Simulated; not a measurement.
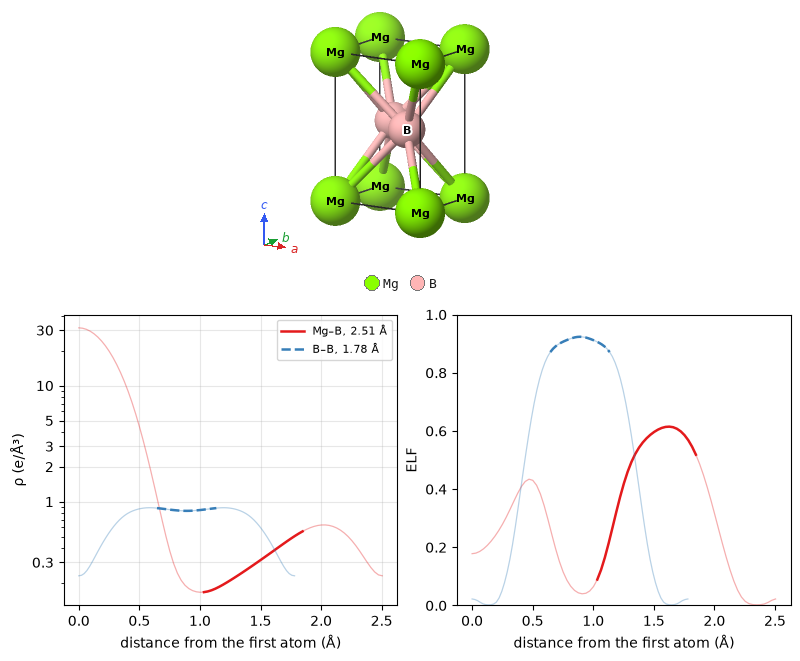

The picture shows: MgB$_{2}$. Valence electron density and ELF along straight lines between neighbouring atoms. Thin, pale parts lie inside the atomic spheres. The structure is drawn too.

Space group P6/mmm; computed pressure about −3 GPa in this cell.

All numbers below come from an electronic-structure code Kohn-Sham DFT of a periodic cell, HSE06, built-in PAW.

Core electrons are frozen (PAW), and the valence fields are smoothed inside the atomic spheres.

```
Mg B
1.0
     3.08500    0.00000    0.00000
    -1.54250    2.67169    0.00000
     0.00000    0.00000    3.52300
Mg B
1 2
Direct
  0.00000 0.00000 0.00000
  0.66667 0.33333 0.50000
  0.33333 0.66667 0.50000
```

Question: What can be read from the curves?

Answer: Mg–B (2.51 Å): the density is about 0.21 e/Å³ at the midpoint; the ELF peaks at about 0.60 in the valence shell of B, 0.9 Å from its nucleus, and is about 0.40 at the midpoint.
B–B (1.78 Å): ρ is about 0.83 e/Å³ halfway; the ELF peaks at about 0.90 between the atoms.

Time and hardware: the HSE06 band structure behind this (3 atoms in its input) took 2 min of wall time on 2 threads of Intel Xeon at 2.5 GHz (Skylake/Cascade Lake), with a peak memory of 0.56 GiB. The host was shared, so the time is rough. The program was a development build.
